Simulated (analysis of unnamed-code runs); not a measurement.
# H_i in AlAs: formation energy and charge states

An H interstitial, placed behind an As atom, on its antibonding side (H_i) in AlAs (F4̄3m), in a supercell of 54 atoms. The energies are PBEsol results of SIESTA. Formation energies are given with chemical potentials of the pure elements. The solid line is the lowest formation energy, dotted lines continue each charge state, and the slope is the charge.

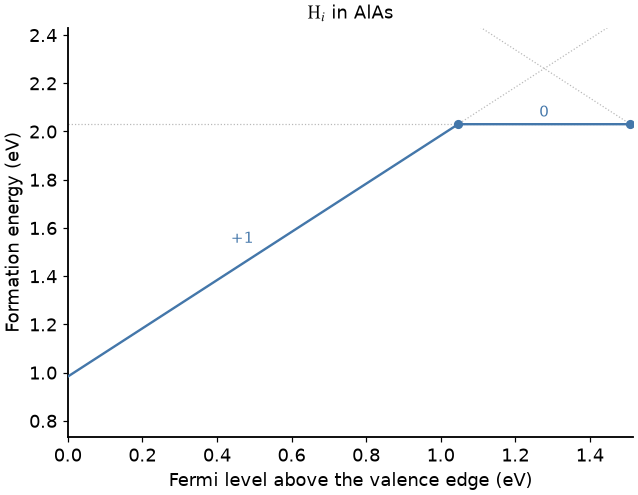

From the valence edge to the conduction edge the lowest charge state goes +1 → 0 → −1. The transition levels are ε(+1/0) = 1.05 eV and ε(0/−1) = 1.51 eV, counted from the valence edge. ε(0/−1) lies so close to a band edge that a cell of 54 atoms can't tell it from a shallow level.

| charge state | formation energy at the valence edge (eV) | at the conduction edge (eV) |
| --- | --- | --- |
| +1 | 0.98 | 2.50 |
| 0 | 2.03 | 2.03 |
| −1 | 3.54 | 2.02 |

Charge states from +1 to −1 were run. Only this site was run; in some charge states another one may be lower. Charged states carry corrections for the periodic images and the potential's zero, of up to 0.15 eV. The gap of 1.52 eV is that of PBEsol, which is as a rule too small; with a hybrid functional levels can move by several tenths of an eV too. H is taken from the pure element. If one of its compounds is more stable under these conditions, the defect costs more, by the same amount in every charge state. Whether AlAs takes this structure at room conditions isn't tested here.

Values given without a source come from calculations.

Wall times in the study that this comes from, which may hold more runs than are used here (SIESTA, basis DZP), all on 1 thread of Arm Neoverse V1, shared host:

| run | level | formula | atoms | charge | runs | wall time |
| --- | --- | --- | --- | --- | --- | --- |
| SCF | PBEsol | AlAs | 2 | 0 | 1 | 19 s |
| SCF | PBEsol | AlAs | 54 | 0 | 2 | 4.3 to 5.5 min each |
| relaxation | PBEsol | Al27As27H | 55 | +1 | 1 | 2 h |
| relaxation | PBEsol | Al27As27H | 55 | -1 | 1 | 2.3 h |
| relaxation | PBEsol, spin-polarised | Al27As27H | 55 | 0 | 1 | 2.6 h |
